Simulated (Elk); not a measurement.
# Density of states of Fe₃Ge, spin by spin

Fe₃Ge, hexagonal, space group P6₃/mmc (No. 194); a = 5.169 Å and c = 4.222 Å. Computed with PBE in Elk (8 × 8 × 8 k-points). Zero is the Fermi level. The minority spin is drawn downwards.

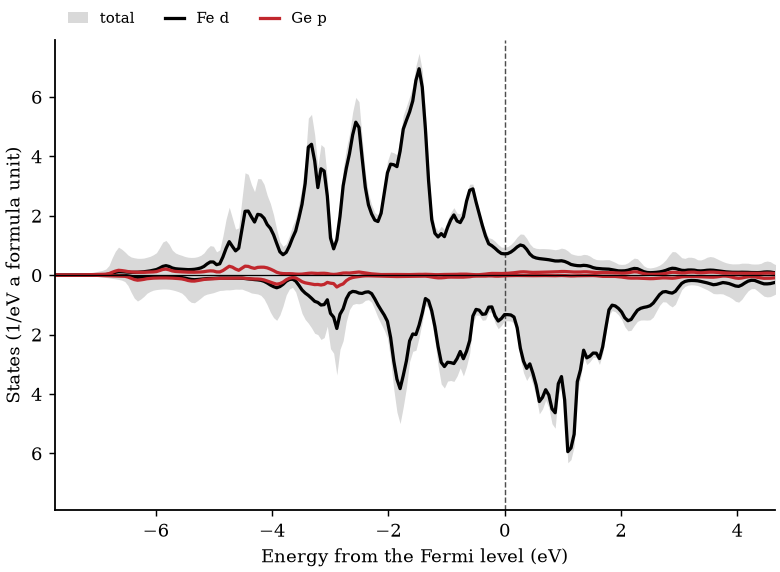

The majority spin holds 6.41 more electrons a formula unit than the minority spin, so the spin moment is 6.41 μB. At the Fermi level the majority spin has 0.94 and the minority spin 1.5 states per eV and formula unit, 1.6 times as many in the minority spin. The Fe d states of the majority spin lie lower: their centre is at −2.0 eV, that of the minority spin at 0.0 eV, a splitting by exchange of 2.0 eV. Of the few simple magnetic orders tried, parallel moments have the lowest energy. That alone doesn't make Fe₃Ge a ferromagnet, since spirals and orders with longer periods weren't among them. The curves by orbital count only what lies inside spheres round the atoms.

The run (Elk, PBE, LAPW, spin-polarised, Fe3Ge, 8 atoms, k-mesh 8×8×8) took 4 min on 16 threads of Arm Neoverse V1, shared host.
